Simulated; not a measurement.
## Si$_{6}$CO: single-point calculation

System: Si$_{6}$CO (slab, 8 atoms in the cell).
Method: DFT PBE+D3(BJ), scalar-relativistic, plane waves, PAW, PAW set soft_1, no spin polarisation.

The structure derives from a Materials Project entry.

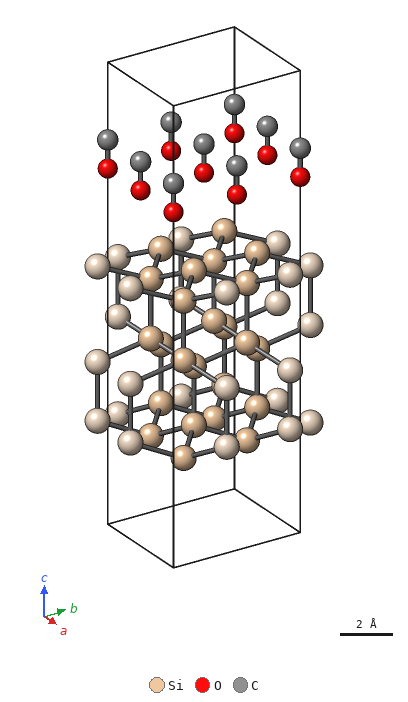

Fig. 1: The input geometry (ball-and-stick view of the 2 × 2 repeat of the cell, with the vacuum cut short, seen slightly off an axis; neighbours outside the cell are drawn fainter). Near neighbours in the crystal (not all of them lie inside the picture): Si has 3 Si at 2.31 to 2.34 Å; Si has 4 Si at 2.31 to 2.39 Å; O has 1 C at 1.15 Å; C has 1 O at 1.15 Å.

### The input
```yaml
crystal:
  lattice:
    - [3.8155170209, 0.0, 0.0]
    - [-1.9077585104, 3.3043346686, 0.0]
    - [0.0, 0.0, 26.1413829667]
  atoms:
    - { symbol: Si, position: [0.6666666667, 0.3333333333, 0.1530140928] }
    - { symbol: Si, position: [0.3333333333, 0.6666666667, 0.1834893547] }
    - { symbol: Si, position: [0.3333333333, 0.6666666667, 0.2737601106] }
    - { symbol: Si, position: [0.6666666667, 0.3333333333, 0.3029156836] }
    - { symbol: Si, position: [0.6666666667, 0.3333333333, 0.3943831624] }
    - { symbol: Si, position: [0.3333333333, 0.6666666667, 0.4204591234] }
    - { symbol: O, position: [1.0, 1.0, 0.5505211023] }
    - { symbol: C, position: [1.0, 1.0, 0.594512654] }
basis:
  ecutwfc: 420
kpoints:
  mp_grid: { grid: [9, 9, 1] }
hamiltonian:
  xc: pbe
  pseudopotentials: { kind: paw, paw: { folder: soft_1 } }
  dispersion: d3bj
scf:
  occupations: { method: gaussian, width: 0.05 }
output:
  forces: true
  eigenvalues: true
  write_density: true
  write_potential: true
  elf: true
  volumetric_format: npy
efield:
  axis: 3
  dipole_correction: true
  ramp_width: 0.04
```

Machine: 1 thread of Arm Neoverse V1, 24 GiB of memory available, shared host.

Command:
```bash
dft run input.yaml --threads 1 --pin off --max-ram 3072MiB --backend cpu --events-out ev --progress --plain --runs-dir out
```

### Output
```
Engine: dft, aarch64-unknown-linux-gnu
Pseudopotentials: kind: paw
Pseudopotential: Si, paw, valence charge 4, recommended cutoff 420 eV (normal), [file]
Pseudopotential: O, paw, valence charge 6, recommended cutoff 420 eV (normal), [file]
Pseudopotential: C, paw, valence charge 4, recommended cutoff 420 eV (normal), [file]
Functional definition: PBE
  parameter kappa = 0.804
  parameter beta = 0.06672455060314922
  exchange = pbe_x(kappa = kappa, mu = beta*pi^2/3)
  correlation = pbe_c(beta = beta)
Crystal: 8 atoms, lattice volume = 329.584 Å³
Basis set: ecut = 420 eV, 6447 PW (Γ), exchange–correlation on 54×54×360 points (8 copies of the dense FFT grid, shifted against one another)
Bands: 25, of which v1, the nominal top of the filled ones, is band 17 counted from 1 (16 counted from 0)
Symmetry: 6 space group operations
Space group: P3m1 (ITA 156), of the structure as read, at distance tolerance 6.9e-5 Å
k-points: 12 of 81 (time reversal used)
Non-local potential: Si, projectors of the file, l = 0: 2, l = 1: 2, l = 2: 1
Non-local potential: O, projectors of the file, l = 0: 2, l = 1: 2, l = 2: 1
Non-local potential: C, projectors of the file, l = 0: 2, l = 1: 2, l = 2: 1
PAW form: soft (Blöchl's): semilocal exchange-correlation on the pseudo side does not see the compensation charge
PAW one-centre angular grid: Si, 110 points (default); XC on 64 Gauss nodes
PAW one-centre angular grid: O, 110 points (default); XC on 64 Gauss nodes
PAW one-centre angular grid: C, 110 points (default); XC on 64 Gauss nodes
Initial wavefunctions: pseudopotential atomic-orbital guess
Functional: x = pbe(κ = 0.804, μ = 0.2195149727645171), c = pbe(β = 0.06672455060314922)
SCF iter   1: F=—  HF=-4632.268747 eV  |F-HF|=—  |Δ(HF+E_count)|=         —  Δρ=4.25e-2  dr2=6.01e0  ethr=3.10e-3  p=-0.000 e·Å  D=-4.07e-7 V/Å  ΔV_dip=0.00 eV  dr2_dipole=2.47e-1  V_vac-E_F(+/−)=6.28/6.28 eV  ⟨swp⟩=10.4  Hψ=2220  notcnv=0  defer=4
efield: sawtooth ramp at fractional position 0.8538 (placed from the atoms, in the widest stretch of the axis that holds none; the zero of the levels goes with the place), width 0.0400; the density the first Hamiltonian is built on has a dipole p = -0.000 e·Å; the dipole correction subtracts the counter field D = -4.07e-7 V/Å, which shifts the + side's vacuum level by +0.00 eV against the − side's; the planar-averaged density in the ramp window peaks in size at 5.3e-7 e/Å³
preconditioner: auto → LDOS  [metal: Δε(μ)=0.022 eV  Ē_g=8.224 eV  σ=0.050 eV  W_gap=0.24  n_scr=14 (ndim 8)  ℏωp=11.6 eV  f_vac=0.418  D(μ)=1.63/eV (n_scr^D=6)  β→1.0]
SCF iter   2: F=—  HF=-4633.491511 eV  |F-HF|=—  |Δ(HF+E_count)|=    1.22e0  Δρ=6.54e-2  dr2=1.56e1  ethr=3.10e-3  p=0.172 e·Å  D=9.43e-2 V/Å  ΔV_dip=-2.47 eV  dr2_dipole=2.48e0  V_vac-E_F(+/−)=2.44/4.90 eV  ⟨swp⟩=4.7  Hψ=988  notcnv=0  defer=30  recentre
SCF iter   3: F=—  HF=-4631.760328 eV  |F-HF|=—  |Δ(HF+E_count)|=    1.73e0  Δρ=3.47e-2  dr2=4.51e0  ethr=3.10e-3  p=-0.121 e·Å  D=-6.66e-2 V/Å  ΔV_dip=1.74 eV  dr2_dipole=1.73e-1  V_vac-E_F(+/−)=7.27/5.53 eV  ⟨swp⟩=3.8  Hψ=974  notcnv=0  defer=22
SCF iter   4: F=—  HF=-4630.790868 eV  |F-HF|=—  |Δ(HF+E_count)|=   9.69e-1  Δρ=3.43e-3  dr2=9.08e-2  ethr=3.10e-3  p=-0.031 e·Å  D=-1.70e-2 V/Å  ΔV_dip=0.44 eV  dr2_dipole=1.52e-2  V_vac-E_F(+/−)=5.50/5.05 eV  ⟨swp⟩=3.0  Hψ=697  notcnv=0  defer=21
SCF iter   5: F=—  HF=-4630.779648 eV  |F-HF|=—  |Δ(HF+E_count)|=   1.12e-2  Δρ=1.07e-3  dr2=3.86e-2  ethr=2.67e-4  p=0.003 e·Å  D=1.46e-3 V/Å  ΔV_dip=-0.04 eV  dr2_dipole=2.09e-2  V_vac-E_F(+/−)=4.87/4.91 eV  ⟨swp⟩=2.8  Hψ=647  notcnv=0  defer=22
SCF iter   6: F=—  HF=-4630.779479 eV  |F-HF|=—  |Δ(HF+E_count)|=   1.69e-4  Δρ=8.73e-4  dr2=5.15e-3  ethr=1.13e-4  p=0.001 e·Å  D=4.14e-4 V/Å  ΔV_dip=-0.01 eV  dr2_dipole=3.83e-4  V_vac-E_F(+/−)=4.80/4.81 eV  ⟨swp⟩=2.0  Hψ=332  notcnv=0  defer=22
SCF iter   7: F=—  HF=-4630.778557 eV  |F-HF|=—  |Δ(HF+E_count)|=   9.22e-4  Δρ=1.83e-4  dr2=5.28e-4  ethr=1.52e-5  p=-0.009 e·Å  D=-4.87e-3 V/Å  ΔV_dip=0.13 eV  dr2_dipole=1.25e-4  V_vac-E_F(+/−)=4.91/4.79 eV  ⟨swp⟩=2.0  Hψ=290  notcnv=0  defer=22
SCF iter   8: F=—  HF=-4630.778557 eV  |F-HF|=—  |Δ(HF+E_count)|=   3.44e-7  Δρ=5.83e-5  dr2=2.18e-5  ethr=1.55e-6  p=-0.010 e·Å  D=-5.69e-3 V/Å  ΔV_dip=0.15 eV  dr2_dipole=6.98e-6  V_vac-E_F(+/−)=4.91/4.76 eV  ⟨swp⟩=2.2  Hψ=408  notcnv=0  defer=22
SCF iter   9: F=—  HF=-4630.778558 eV  |F-HF|=—  |Δ(HF+E_count)|=   1.07e-6  Δρ=1.62e-5  dr2=1.44e-6  ethr=6.40e-8  p=-0.011 e·Å  D=-6.02e-3 V/Å  ΔV_dip=0.16 eV  dr2_dipole=1.78e-8  V_vac-E_F(+/−)=4.91/4.75 eV  ⟨swp⟩=2.0  Hψ=484  notcnv=0  defer=22
SCF iter  10: F=-4630.778558 eV  HF=-4630.778558 eV  |F-HF|=9.63e-9  |Δ(HF+E_count)|=   3.35e-7  Δρ=4.52e-6  dr2=8.65e-8  ethr=2.94e-10  p=-0.011 e·Å  D=-6.03e-3 V/Å  ΔV_dip=0.16 eV  dr2_dipole=2.16e-9  V_vac-E_F(+/−)=4.91/4.75 eV  ⟨swp⟩=21.7  Hψ=3445  notcnv=0
SCF 1 converged in 10 iterations: F = -4630.778558 eV  dr2 = 8.65e-8
  greatest PAW one-centre occupation: 0.892 electrons in one spin orbital (limit 2), on the O atom at site 6 (counted from 0), in its partial waves of l = 0
```

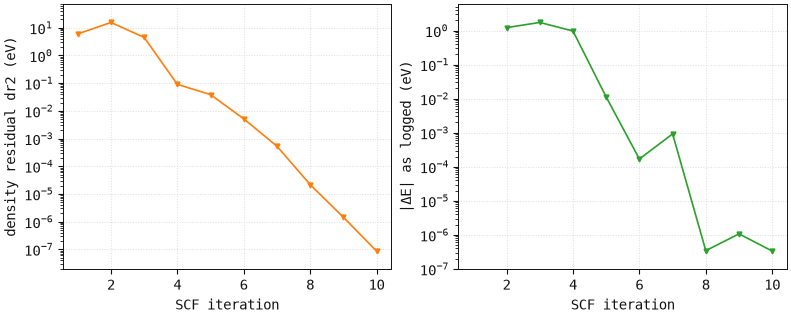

Fig. 2: Convergence of the self-consistent field: density residual dr2 and size of the energy change against the SCF iteration. The residual comes down, with one marked jump up, by a factor of about 2.5, at step 2.

```
WARN: The output density's exchange-correlation potential varies sharply where the density is thin. Do not read a vacuum level from v_tot or v_xc, or from such a field of the output density. On a cell that repeats whose density bears no net charge and no dipole along the vacuum's axis use v_es (v_loc + v_h of the components); under efield.dipole_correction with no amplitude use v_es + v_field, which holds any external_charges[].barrier, or the levels of the report's work_function block, which leave it out; under a non-zero efield.amplitude the vacuum is tilted and has no level; on a cell that repeats and bears such a dipole with no correction it is tilted too, and efield.dipole_correction with no amplitude gives each side of its ramp a level where efield: is served; in a cell that repeats whose density bears a net charge (total_charge, or a fill off its count) it is curved and has none; of a slab under crystal.periodic whose density bears no net charge use v_es, which has a level on each side, short of where the two are joined; of another it falls or rises all the way out and has none; of a slab beside external_charges read slab_vacuum_level instead, which it has where they leave it neutral. The grid or the basis barely resolves most such structure, and the values can differ between equally converged runs; as a rule a tighter scf.convergence.dr2_threshold does not remove it. Where the density itself ripples (under the LDA too) a higher basis.ecutwfc lessens it. The files hold the spikes' plane waves up to the density's cutoff. Files: v_tot_of_output_density and the like, and their columns of v_z.tsv (output.write_potential); v_xc_of_output_density and the like, and their columns of v_comp_z.tsv (output.write_potential_components). Measured: with its Gaussian average of σ = 0.25 Å subtracted twice, the exchange-correlation potential is over 0.1 eV at 42 of the grid points where the equally averaged density (valence and model cores) is under 1e-3 e/Å³, and 0.246 eV at the most among them, at an averaged density of 9.6e-4 e/Å³. The input density's (outcome.potential() and, of a run that writes arrays, v_tot and v_xc) is over 0.1 eV, so measured, at 157 points of its own thin density, 0.246 eV at the most. See output.write_potential in the manual, Limitations
SCF converged after 10 iterations
Free energy (F): -4630.778558 eV
Harris-Foulkes:  -4630.778558 eV  (|F-HF|=9.63e-9)
Internal energy: -4630.775644 eV  (E = F + TS)
E sigma→0 (E₀):  -4630.777101 eV
Entropy (-TS):   -0.002914 eV (-0.364 meV/atom)
Fermi energy:    -0.082220 eV
Dipole field:    D = -0.005984 V/Å  (p = -0.010898 e·Å, saw-weighted, corrected)
Work function:   Φ+ = 4.9072 eV   Φ− = 4.7508 eV
Levels:          The Fermi level and band energies are counted from a zero that moves with the ramp; work functions are not
--- Per-component energies (eV) ---
  E_band       = -229.460724
  E_kinetic    = 484.283015
  E_local      = -8890.880035  (includes V_loc(G=0)·N_el)
  E_nonlocal   = 216.379941
  E_hartree    = 4222.996873
  E_xc         = -450.509544
  E_vxc        = -426.055533  (∫ρ·V_xc dr)
  E_paw        = -3330.744887  (= ΣΔE_a)
  E_vpaw       = -59.160537  (= ΣTr[D̂ρ^β])
  E_aug_tail   = 0.001008  (compensation charges beyond the density's cutoff)
  E_efield     = 0.000033  (sawtooth field / dipole correction)
  E_vefield    = -0.017875  (∫n·V_field dr)
  E_ewald      = 3119.486788
  E_disp       = -1.788836  (pairwise vdW)
  E_smearing   = -0.002914  (= −TS)
  E_closure    = -0.000000  (closes the sum)
  Σ components = -4630.778558   (vs F -4630.778558, Δ=0.00e0)
--- Forces (eV/Å), atoms counted from 1 ---
  atom   1  Si    -0.00000000    -0.00000000     0.49361908
  atom   2  Si    -0.00000000     0.00000000    -0.59347519
  atom   3  Si     0.00000000     0.00000000     0.12029370
  atom   4  Si    -0.00000000    -0.00000000    -0.00512257
  atom   5  Si    -0.00000000    -0.00000000     0.01038555
  atom   6  Si     0.00000000     0.00000000     0.00729003
  atom   7  O      0.00000000    -0.00000000     1.47898564
  atom   8  C     -0.00000000     0.00000000    -1.51209466
  max |Σ_I F_I| component: 1.18e-4 eV/Å
--- Band table (eV; the first three rows and the last of 12) ---
  k-point 0: bands = ["-24.9067", "-11.9429", "-11.1339", "-10.2083", "-10.0455", "-7.3047", "-7.3047", "-6.0519", "-5.2814", "-3.7667", "-1.3189", "-1.3189", "-0.8118", "-0.7370", "-0.7370", "-0.1074", "-0.1074", "0.7412", "1.3901", "2.4666", "2.4666", "2.5412", "2.6129", "2.6129", "3.2234"]
  k-point 1: bands = ["-24.9030", "-11.7978", "-10.9888", "-10.0902", "-10.0040", "-7.3707", "-7.3168", "-5.9814", "-5.2143", "-3.7417", "-2.3781", "-1.7193", "-1.5971", "-1.2320", "-1.0051", "-0.5413", "-0.3688", "0.7275", "1.8416", "2.4255", "2.5804", "2.6807", "2.8594", "2.9490", "3.4880"]
  k-point 2: bands = ["-24.8936", "-11.3695", "-10.5617", "-10.0194", "-9.6072", "-7.5233", "-7.3473", "-5.9388", "-5.0537", "-4.2202", "-3.7745", "-3.0004", "-2.6044", "-2.1256", "-1.5204", "-0.8745", "-0.2740", "0.2175", "1.5135", "2.0098", "2.0968", "2.5067", "2.9517", "3.8570", "3.9187"]
  k-point 11: bands = ["-24.8710", "-9.9483", "-8.8998", "-8.7903", "-7.7791", "-7.6359", "-7.6273", "-7.4877", "-6.8624", "-6.7247", "-4.9493", "-4.6760", "-4.2635", "-3.5284", "-2.7153", "-2.6926", "-0.2651", "-0.1855", "1.6785", "1.6965", "1.8415", "3.3008", "3.4426", "3.7900", "5.6402"]
```

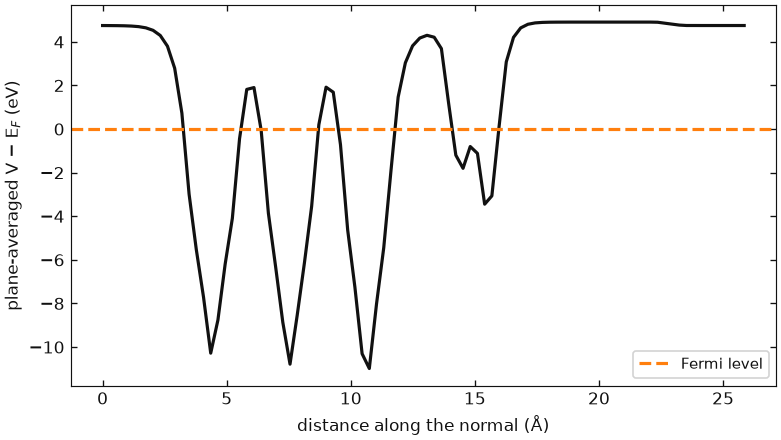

Fig. 3: Plane average of the electrostatic potential energy of an electron across the cell, from the Fermi level. The vacuum level lies 4.91 eV above the Fermi level on the upper side and 4.75 eV on the lower.

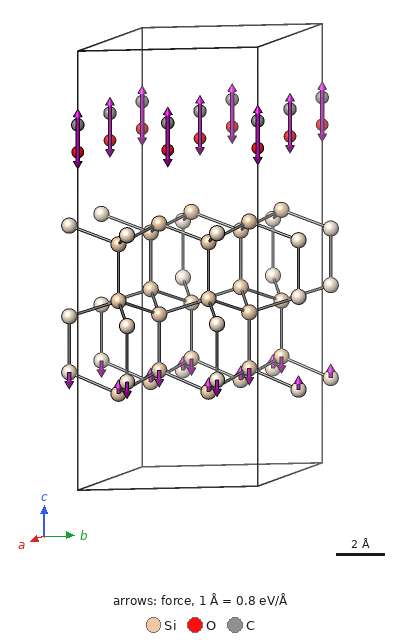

Fig. 4: Forces on the atoms as pink arrows (ball-and-stick view of the 2 × 2 repeat of the cell, with the vacuum cut short, seen slightly off an axis; neighbours outside the cell are drawn fainter); the smallest are left out. The largest act on C8 (1.51 eV/Å); O7 (1.48 eV/Å); Si2 (0.59 eV/Å); Si1 (0.49 eV/Å). Atoms are counted from 1 in the order of the input and aren't labelled in the picture. The geometry is not a stationary point of this energy.

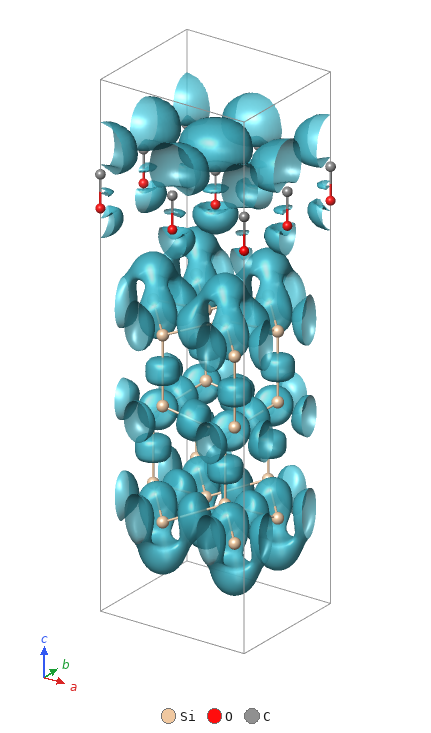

Fig. 5: Isosurface of the ELF at 0.8 (cyan), seen slightly off an axis. Only the valence region is drawn (cores and ρ < 0.01 e/Å³ removed). Sticks mark near contacts. Counts are for one cell; the picture repeats the cell along the surface. Along the contacts the grid gives the following. C–O (1.15 Å): the ELF peaks at about 0.85 between the atoms (inside overlapping PAW spheres, so only a guide); a multiple bond by its length, whose ELF region spreads away from the axis. Si–Si (2.31 Å): the ELF peaks at about 0.95 between the atoms (a covalent bond). Core electrons are frozen (PAW), so the fields are smoothed inside the atomic spheres.

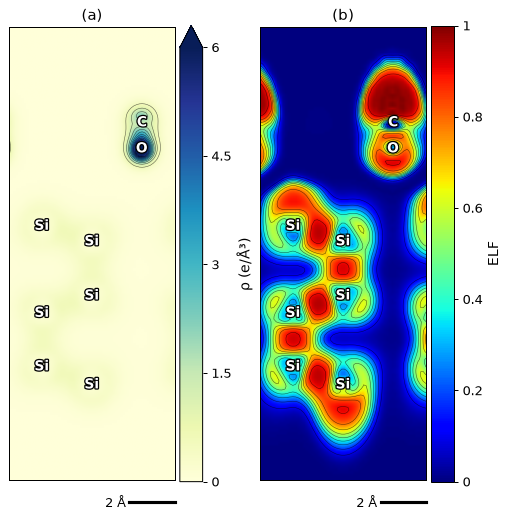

Fig. 6: (a) valence charge density (pseudo); (b) ELF on the (110) plane of the calculation cell, a cut from vacuum to vacuum. The section cuts through Si, O and C sites. C–O (1.15 Å): ρ is about 4 e/Å³ halfway; the ELF peaks at about 0.85 between the atoms (inside overlapping PAW spheres, so only a guide) (a multiple bond by its length, whose ELF region spreads away from the axis). Si–Si (2.31 Å): ρ at the midpoint is about 0.6 e/Å³, a local maximum along the line; the ELF peaks at about 0.95 between the atoms (a covalent bond). Si–Si (2.36 Å): the density is about 0.53 e/Å³ at the midpoint, a local maximum along the line; the ELF peaks at about 0.95 between the atoms, as expected for localised, shared-pair bonding. The density dies away to nearly zero in the vacuum.

### Summary

| quantity | value |
| --- | --- |
| outcome | converged |
| electrons treated | 34 |
| free energy | −4630.7786 eV |
| work function, top face | 4.91 eV |
| work function, bottom face | 4.75 eV |
| Fermi energy | −0.082 eV |
| gap on the k-point mesh | none (metallic) |
| work function (upper face) | 4.91 eV |
| largest force (length of the vector) | 1.512 eV/Å |
| wall time | 18 s |
| peak memory | 0.45 GiB |

### Notes

Warnings of the run: the exchange-correlation potential is rough where the density is thin.
